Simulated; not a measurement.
# Relaxation around Ga on the Ge site in Ge₃N₄

Ga on the Ge site in Ge₃N₄, a crystal with space group P6₃/m: neutral, in a supercell of 56 atoms whose total spin moment was set to 1 μB. The atoms were relaxed with PBEsol.

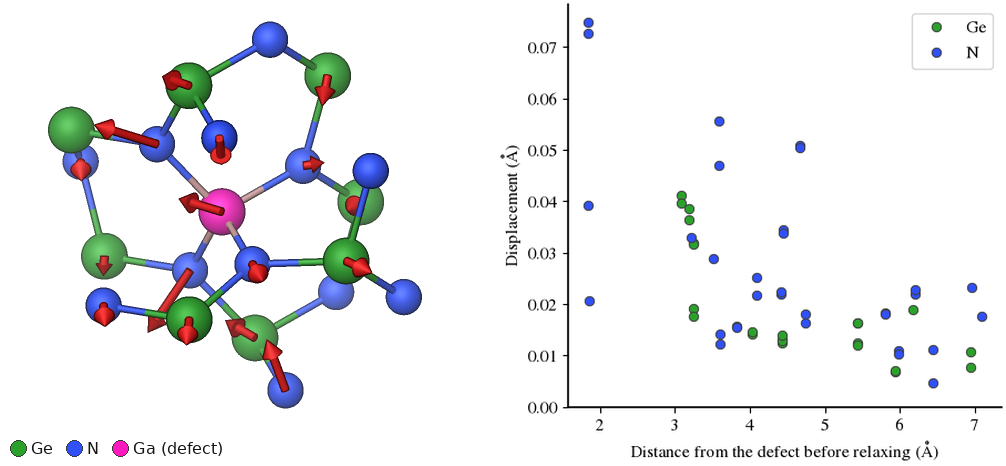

Left: the surroundings of the defect before relaxing, with arrows 20 times as long as the displacements. Right: how far each other atom moves.

The nearest neighbours of the Ga atom are four N. Their distance from it grows from 1.84 to 1.89 Å on average. The largest displacement of another atom is 0.07 Å; beyond 4.0 Å, half the shortest distance between a defect and its periodic image, no atom moves by more than 0.06 Å.

Run time: 3.6 min on 4 threads of Arm Neoverse V2, shared host (relaxation of atoms, PBEsol, spin-polarised, GaGe23N32, 56 atoms, k-mesh 1×1×1, cutoff 420 eV).
